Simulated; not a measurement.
# RbBr: the best doping with electrons

RbBr, cubic, space group Pm3̄m (No. 221); a = 3.966 Å, at 300 K. Bands from Quantum ESPRESSO (LDA, 16 × 16 × 16 k-points) were interpolated to a fine mesh. The curves assume rigid bands and one relaxation time τ for all carriers.

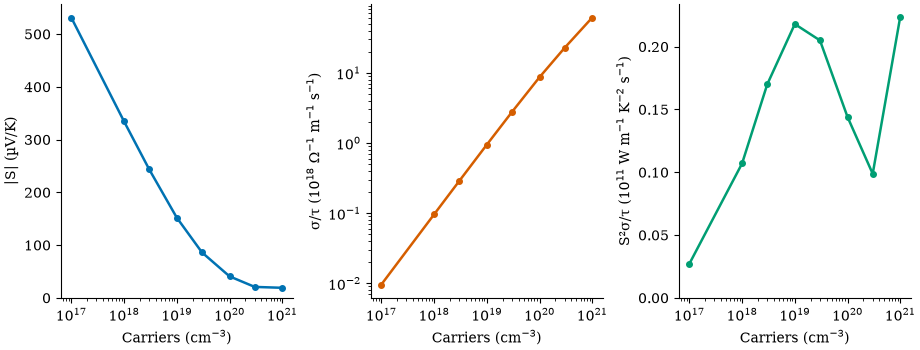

More electrons conduct better but lower |S|; S²σ weighs the two. Here S²σ/τ still rises at 10²¹ cm⁻³, the heaviest doping shown, where |S| is 19 µV/K. To turn this into a power factor one needs τ, which these bands don't give: with τ = 10 fs it would be 2.2 µW cm⁻¹ K⁻². A crystal with so wide a gap can hardly be doped like this; the curves show what its bands alone would give. Spin–orbit coupling is left out. This is not the usual form of RbBr, which has the space group Fm3̄m.

Unless a measurement is named, the values are calculated.

Measured cost of this study's runs, whether or not they are used above (Quantum ESPRESSO's pw.x, LDA, RbBr, 2 atoms, cutoff 76 Ry), all on 4 MPI ranks of Arm Neoverse V1, shared host:

| run | k-mesh | dense mesh | runs | wall time |
| --- | --- | --- | --- | --- |
| SCF | 4×4×4 | – | 1 | 4.1 s |
| cell relaxation | 6×6×6 | – | 1 | 55 s |
| SCF | 6×6×6 | – | 1 | 8 s |
| states at fixed density | 16×16×16 | 16×16×16 | 1 | 38 s |
| bands at fixed density | – | – | 2 | 12 to 44 s each |

Each time is that of one step. Some steps read the files of earlier runs, which need not all be listed here.

[This study's Quantum ESPRESSO runs used version 7.5.]
